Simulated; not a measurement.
# FH₃O₂Si₂: one molecule under many settings, part 2 of 2

Gaussian basis; the settings change from run to run. Earlier steps stand in the parts before.

## 9. r2SCAN50/6-31G*

Options: charge -1, multiplicity 2, atoms shaken by 0.03 Å, D3(BJ) dispersion, high accuracy.

The input, in.yaml:

```yaml
crystal:
  periodic: [false, false, false]
  atoms:
    - {symbol: O, position_ang: [-1.878092, 0.663422, 0.529890]}
    - {symbol: Si, position_ang: [-0.269320, 0.193555, 0.601975]}
    - {symbol: F, position_ang: [0.163375, 0.379281, 2.141660]}
    - {symbol: O, position_ang: [0.064903, -1.240188, -0.062190]}
    - {symbol: Si, position_ang: [1.047408, -0.269812, -1.058163]}
    - {symbol: H, position_ang: [-2.203802, 1.058359, 1.302601]}
    - {symbol: H, position_ang: [2.504143, -0.538155, -0.930095]}
    - {symbol: H, position_ang: [0.669637, -0.313020, -2.477201]}
basis:
  gaussian: {orbitals: "6-31G*"}
total_charge: -1
magnetization: {spin_polarized: true, initial_magnetization: 1}
hamiltonian: {xc: {name: r2SCAN50}, dispersion: d3bj}
accuracy: high
output: {forces: true}
```

Command:

```bash
$ dft run in.yaml --threads 2 --pin off --events-out ev --progress --plain --max-ram 4352MiB
```

The program printed:

```text
Warning: the engine holds no damping parameters fitted to this dispersion correction and functional, so the run takes those fitted to r2scan50 beside the three-body term, which d3bj leaves out (hamiltonian.dispersion, under Limitations)
Functional definition: r2SCAN50
  name "r2SCAN50"
  cite "Bursch, Neugebauer, Ehlert & Grimme, J. Chem. Phys. 156, 134105 (2022) doi:10.1063/5.0086040"
  cite "Furness, Kaplan, Ning, Perdew & Sun, J. Phys. Chem. Lett. 11, 8208 (2020) doi:10.1021/acs.jpclett.0c02405"
  cite "Furness, Kaplan, Ning, Perdew & Sun, J. Phys. Chem. Lett. 11, 9248 (2020) doi:10.1021/acs.jpclett.0c03077"
  parent r2scan
  parameter a = 0.5
  parameter k0 = 0.174
  parameter k1 = 0.065
  parameter a1 = 4.9479
  exchange = (1 - a)*r2scan_x(k0 = k0, k1 = k1, a1 = a1) + a*exact_x
  correlation = r2scan_c
1892 factors; integrals over basis functions are off by at most 3.6e-9 eV
mean field evaluation 1: about -22606.9900 eV, gradient 2.5e1 eV
mean field evaluation 2: about -22606.6976 eV, gradient 2.8e1 eV
mean field evaluation 4: about -22609.4753 eV, gradient 1.4e0 eV
mean field evaluation 8: about -22609.5617 eV, gradient 1.5e-1 eV
mean field evaluation 16: about -22609.5628 eV, gradient 1.4e-3 eV
mean field evaluation 32: about -22609.5628 eV, gradient 3.3e-7 eV
mean field -22609.56284194 eV, -830.8861091291 hartree, gradient 3.6e-8 eV, S^2 0.764619; 0 other end points of the search recorded, 0 dependent functions left out
the calculation of the forces begins
reference -22609.56284346 eV, -830.8861091851 hartree; 29, 28 occupied and 60, 61 virtual orbitals, 1892 factors
Total energy: -22609.62220767 eV, -830.8882907794 hartree
Atom 0 at    -1.878092     0.663422     0.529890 Å, force     0.367973    -1.361450    -0.971977 eV/Å
Atom 1 at    -0.269320     0.193555     0.601975 Å, force    -0.760054     2.704379     0.330192 eV/Å
Atom 2 at     0.163375     0.379281     2.141660 Å, force    -0.385829    -0.522733     1.040732 eV/Å
Atom 3 at     0.064903    -1.240188    -0.062190 Å, force    -0.675060    -1.829321     0.501342 eV/Å
Atom 4 at     1.047408    -0.269812    -1.058163 Å, force     2.230866     1.465723    -2.057460 eV/Å
Atom 5 at    -2.203802     1.058359     1.302601 Å, force    -0.536392     0.734048     1.457890 eV/Å
Atom 6 at     2.504143    -0.538155    -0.930095 Å, force    -0.016345    -0.570796     0.052839 eV/Å
Atom 7 at     0.669637    -0.313020    -2.477201 Å, force    -0.225160    -0.619850    -0.353558 eV/Å
Dipole moment:    -0.551665     0.197364     0.731895 e Å
```

Run time: 27 s. Hardware: 2 threads of Arm Neoverse V1, shared host; peak memory 0.63 GiB.

Largest force 3.370 eV/Å, ⟨S²⟩ 0.765.

## 10. PBE0-DH/def2-mTZVP

Options: a point charge of 1.00 e beside it, relativity set to none.

The input, in.yaml:

```yaml
crystal:
  periodic: [false, false, false]
  atoms:
    - {symbol: O, position_ang: [-1.838931, 0.660683, 0.523093]}
    - {symbol: Si, position_ang: [-0.283100, 0.211823, 0.591335]}
    - {symbol: F, position_ang: [0.180267, 0.366376, 2.105392]}
    - {symbol: O, position_ang: [0.050745, -1.261347, -0.073700]}
    - {symbol: Si, position_ang: [1.048168, -0.271101, -1.064311]}
    - {symbol: H, position_ang: [-2.225520, 1.065825, 1.301999]}
    - {symbol: H, position_ang: [2.498955, -0.558888, -0.942784]}
    - {symbol: H, position_ang: [0.661516, -0.270571, -2.496722]}
basis:
  gaussian: {orbitals: def2-mTZVP, point_charges: [{charge: 1.00, position_ang: [5.674, 0.247, -0.308]}]}
hamiltonian: {xc: {name: PBE0-DH}, pseudopotentials: {relativity: none}}
output: {forces: true}
```

Launched as before.

The program printed:

```text
Functional definition: PBE0-DH
  name "PBE0-DH"
  cite "Brémond & Adamo, J. Chem. Phys. 135, 024106 (2011) doi:10.1063/1.3604569"
  cite "Perdew, Burke & Ernzerhof, Phys. Rev. Lett. 77, 3865 (1996) doi:10.1103/PhysRevLett.77.3865"
  parameter a = 1/2
  parameter c = 1/8
  exchange = (1 - a)*pbe_x + a*exact_x
  correlation = (1 - c)*pbe_c + c*(mp2_os + mp2_ss)
1039 factors; integrals over basis functions are off by at most 9.0e-4 eV
mean field evaluation 1: about -22595.7664 eV, gradient 6.7e1 eV
mean field evaluation 2: about -22595.7866 eV, gradient 6.7e1 eV
mean field evaluation 4: about -22602.6205 eV, gradient 9.7e0 eV
mean field evaluation 8: about -22602.7834 eV, gradient 4.4e-1 eV
mean field evaluation 16: about -22602.7839 eV, gradient 2.2e-4 eV
mean field -22602.78393759 eV, -830.6369889893 hartree, gradient 9.6e-6 eV, S^2 0.000000; 0 other end points of the search recorded, 0 dependent functions left out
13 core orbitals not correlated: weight in the atoms' cores, before any rotation towards them, 1.000 or more for the frozen orbitals, at most 0.000 for the correlated occupied ones
reference -22602.78395697 eV, -830.6369897016 hartree; 15, 15 occupied and 92, 92 virtual orbitals, 1039 factors
second order -25.79256091 eV of doubles, -0.00000000 eV of singles
the calculation of the forces begins
Total energy: -22606.00802709 eV, -830.7554720929 hartree
Atom 0 at    -1.838931     0.660683     0.523093 Å, force     0.408787    -0.028432    -0.093548 eV/Å
Atom 1 at    -0.283100     0.211823     0.591335 Å, force    -0.643943    -0.035727     0.365047 eV/Å
Atom 2 at     0.180267     0.366376     2.105392 Å, force     0.165218     0.029601    -0.111101 eV/Å
Atom 3 at     0.050745    -1.261347    -0.073700 Å, force     0.340233     0.177106    -0.176514 eV/Å
Atom 4 at     1.048168    -0.271101    -1.064311 Å, force    -0.602569    -0.115612    -0.146444 eV/Å
Atom 5 at    -2.225520     1.065825     1.301999 Å, force    -0.060849     0.027704     0.020014 eV/Å
Atom 6 at     2.498955    -0.558888    -0.942784 Å, force     0.280979     0.011625     0.012831 eV/Å
Atom 7 at     0.661516    -0.270571    -2.496722 Å, force     0.193532    -0.017379     0.122663 eV/Å
Dipole moment:    -0.333273     0.378421    -0.031174 e Å
```

It took 8 s on 2 threads of Arm Neoverse V1, shared host.

Largest force 0.741 eV/Å, dipole 2.43 D.

## 11. The runs in one table

```csv
level,charge,multiplicity,geometry,functions,energy (eV),time
BHLYP/cc-pVDZ,0,3,relaxed,93,-22611.108,3.1 s
SVWN5/cc-pVTZ-DK,0,1,relaxed,200,-22550.814,15 s
wB97M-V/STO-3G,0,1,scaled,36,-22334.576,4.6 s
revPBE/def2-SVPD,0,1,shaken,141,-22597.705,2.6 s
PBEsol/pcseg-2,0,3,"shaken, point charge",200,-22553.829,7 s
SVWN5/def2-mTZVP,0,3,shaken,120,-22508.154,8.5 s
PBEsol/pcseg-2,0,1,shaken,200,-22555.870,2.9 s
r2SCAN50/6-31G*,-1,2,shaken,89,-22609.622,27 s
PBE0-DH/def2-mTZVP,0,1,"relaxed, point charge",120,-22606.008,8 s
```

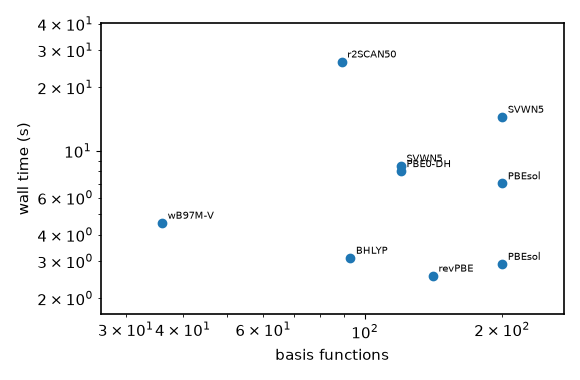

Wall time against the number of basis functions (shared host).

## 12. Summary of results

What follows sums up all 2 parts.

| quantity | value |
| --- | --- |
| runs | 9 |
| quickest | revPBE/def2-SVPD, 2.6 s |
| slowest | r2SCAN50/6-31G*, 27 s |

What this shows: The runs differ in state or geometry as well as level, so their energies can't be set against each other. Run time spans a factor of 10, from revPBE/def2-SVPD to r2SCAN50/6-31G*. The jobs differ in tasks and options as well as level. At the PBE0-D4/def2-TZVP geometry and in the same state, runs without warnings or point charges leave forces up to 0.60 eV/Å (SVWN5/cc-pVTZ-DK), against 31.9 eV/Å where the atoms were moved.
